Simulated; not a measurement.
# GaP: energy over the lattice constants a and c, part 2 of 2

Aim: map the energy of GaP (P6_3mc, No. 186; 4 atoms in the cell) over two coordinates, and find its wells, ridges and stiffness.

DFT PBEsol, scalar-relativistic, plane waves, PAW. Earlier steps stand in the parts before.

## (11) All points together

49 points were computed. Energies in meV/atom, from the relaxed crystal:

```tsv
lattice constant c (Å) ↓, lattice constant a (and b) (Å) →	3.718	3.756	3.795	3.833	3.872	3.910	3.948
7.077	145	135	132	135	142	155	172
6.824	84	72	67	68	74	85	101
6.572	41	27	20	19	24	34	48
6.319	29	12	3	0	3	11	24
6.066	61	42	30	25	25	32	43
5.813	158	136	121	114	112	116	125
5.561	348	323	305	295	290	291	298
```

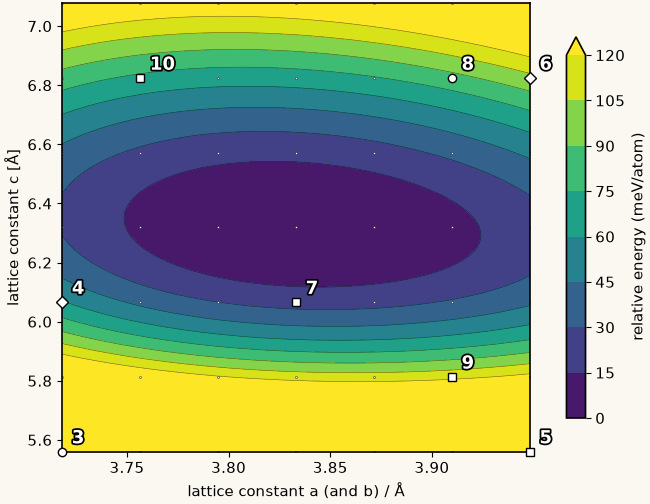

The map; numbers mark the steps of this session that print a point's run. Drawn: filled contours, dots at the grid points, one colour for all values above the top of the scale. Between grid points the surface is interpolated.

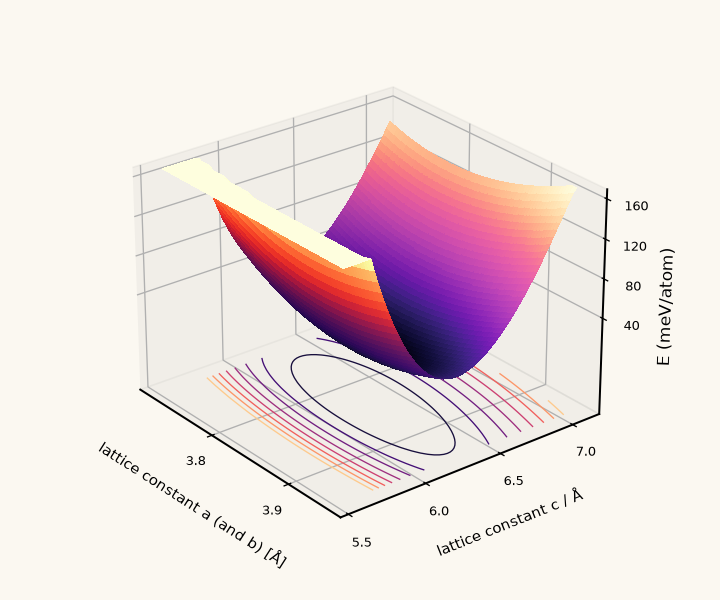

The same map in relief. The picture shows a relief with its contours projected below, the highest walls cut off.

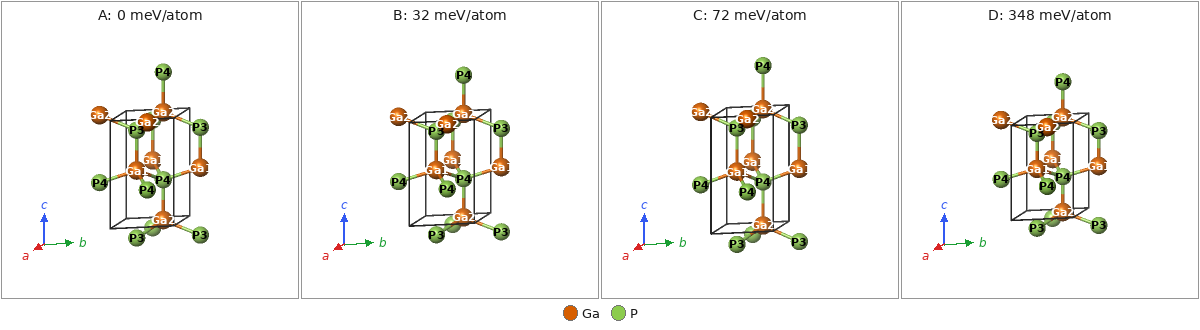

Structures on the grid, at one scale: A at (3.833 Å, 6.319 Å); B at (3.910 Å, 6.066 Å); C at (3.756 Å, 6.824 Å); D at (3.718 Å, 5.561 Å).

On the same grid, largest force on an atom (eV/Å):

```csv
"lattice constant c (Å) ↓, lattice constant a (and b) (Å) →",3.718,3.756,3.795,3.833,3.872,3.910,3.948
7.077,0.37,0.27,0.19,0.12,0.06,0.01,0.02
6.824,0.51,0.41,0.31,0.23,0.17,0.11,0.06
6.572,0.53,0.41,0.30,0.21,0.13,0.07,0.01
6.319,0.35,0.21,0.10,0.00,0.09,0.16,0.23
6.066,0.11,0.25,0.37,0.48,0.58,0.66,0.74
5.813,0.94,1.09,1.23,1.34,1.45,1.54,1.62
5.561,2.31,2.47,2.61,2.74,2.85,2.95,3.04
```

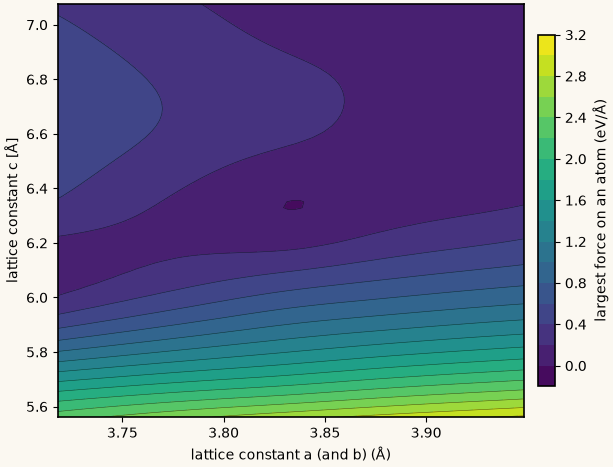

The largest force on an atom over the grid. Drawn: filled contours. Between grid points the surface is interpolated.

The pressure (GPa) at each point:

| lattice constant c (Å) ↓, lattice constant a (and b) (Å) → | 3.718 | 3.756 | 3.795 | 3.833 | 3.872 | 3.910 | 3.948 |
| --- | --- | --- | --- | --- | --- | --- | --- |
| 7.077 | −1.6 | −3.3 | −4.8 | −6.2 | −7.3 | −8.3 | −9.2 |
| 6.824 | 0.1 | −1.7 | −3.4 | −4.8 | −6.1 | −7.3 | −8.2 |
| 6.572 | 2.6 | 0.5 | −1.3 | −2.9 | −4.3 | −5.6 | −6.7 |
| 6.319 | 6.0 | 3.8 | 1.8 | 0.0 | −1.6 | −3.0 | −4.3 |
| 6.066 | 10.8 | 8.4 | 6.1 | 4.1 | 2.3 | 0.7 | −0.7 |
| 5.813 | 17.5 | 14.7 | 12.2 | 9.9 | 7.9 | 6.1 | 4.4 |
| 5.561 | 26.7 | 23.6 | 20.7 | 18.1 | 15.8 | 13.7 | 11.8 |

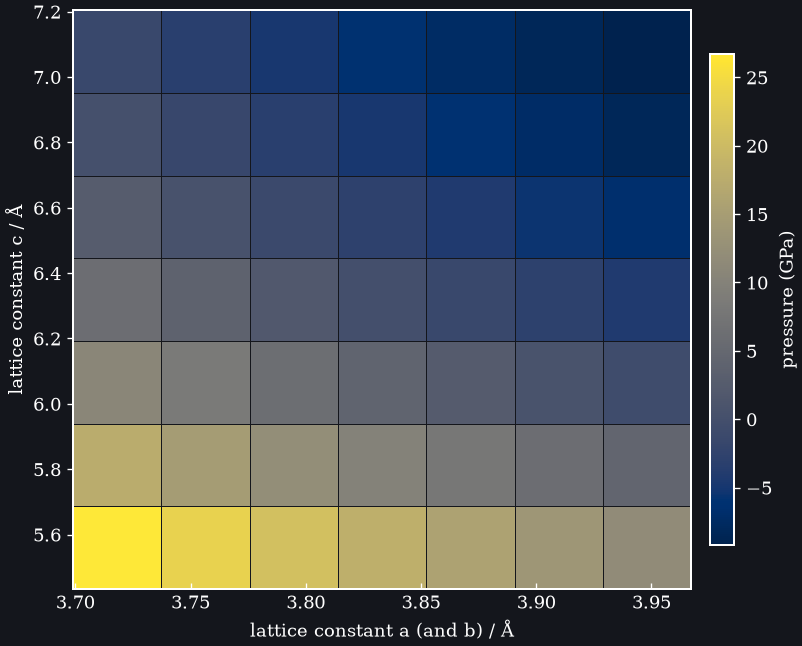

The pressure over the grid. Drawn: one coloured cell a grid point.

## (12) Results

This closing draws on all 2 parts.

| quantity | value |
| --- | --- |
| lowest point | (3.833 Å, 6.319 Å), 0 meV/atom |
| highest computed point | (3.718 Å, 5.561 Å), 348 meV/atom above the lowest |
| largest force on an atom (eV/Å) | 0.00 at (3.833 Å, 6.319 Å) to 3.04 at (3.948 Å, 5.561 Å); 0.00 at the lowest point |
| pressure (GPa) | −9.2 at (3.948 Å, 7.077 Å) to 26.7 at (3.718 Å, 5.561 Å); 0.0 at the lowest point |
| time for all points | 10 min on 1 thread, shared host |

**Reading.** The lowest computed point is at (3.833 Å, 6.319 Å), which is the relaxed crystal itself. No other kind of well shows on this grid. The highest computed point, (3.718 Å, 5.561 Å), lies 348 meV/atom above the lowest. Round the minimum the valley is somewhat tilted: raising lattice constant a (and b) shifts the best value of lattice constant c downwards (coupling k₁₂/√(k₁₁k₂₂) about 0.1). The gap closes in part of the range.

These are semilocal Kohn-Sham gaps, which aren't the measured quantity. Such gaps usually fall short of the measured ones.

Hardware for the timed run behind this: one thread of Arm Neoverse N1. The machine was shared, and the program was a development build.
